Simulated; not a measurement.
# GaP: electron bands, by element

GaP, cubic, space group F4̄3m (No. 216), a = 5.451 Å. An LDA calculation by the program (a plane-wave cutoff of 420 eV and 10 × 10 × 10 k-points). The size of the dots shows how much of each state lies on each element, as shares of the weight projected on atoms.

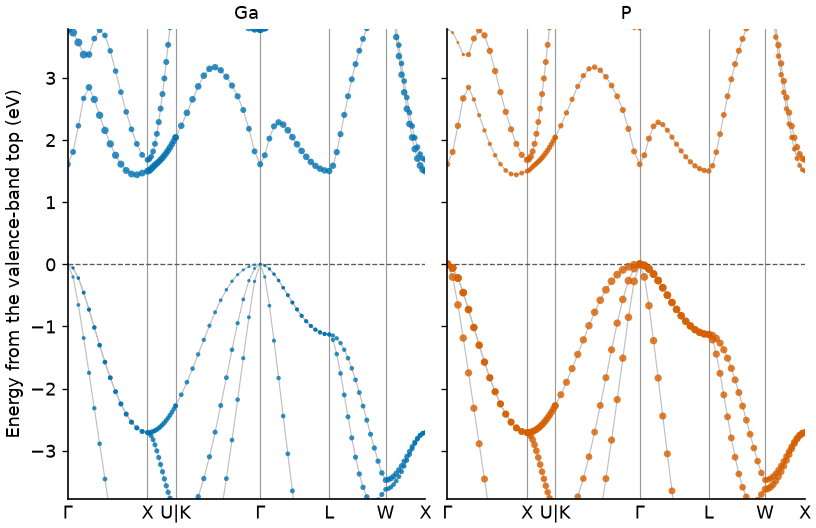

At the valence-band top, at Γ, 89 % of the weight lies on P and 11 % on Ga. At the conduction-band bottom, between X and Γ (about 13 % of the way from X), 65 % of the weight lies on Ga and 35 % on P. On the lines shown, the highest filled state is at Γ, the lowest empty one between X and Γ (about 13 % of the way from X). The gap between them is 1.44 eV and indirect; the smallest vertical gap is 1.61 eV, at Γ. Gaps from LDA tend to fall short of measured ones, often by a third or more.

Run time: 6.8 s on 2 threads of Arm Neoverse V2, shared host (SCF, bands and DOS, LDA, GaP, 2 atoms, k-mesh 10×10×10, cutoff 420 eV, dense mesh 16×16×16).
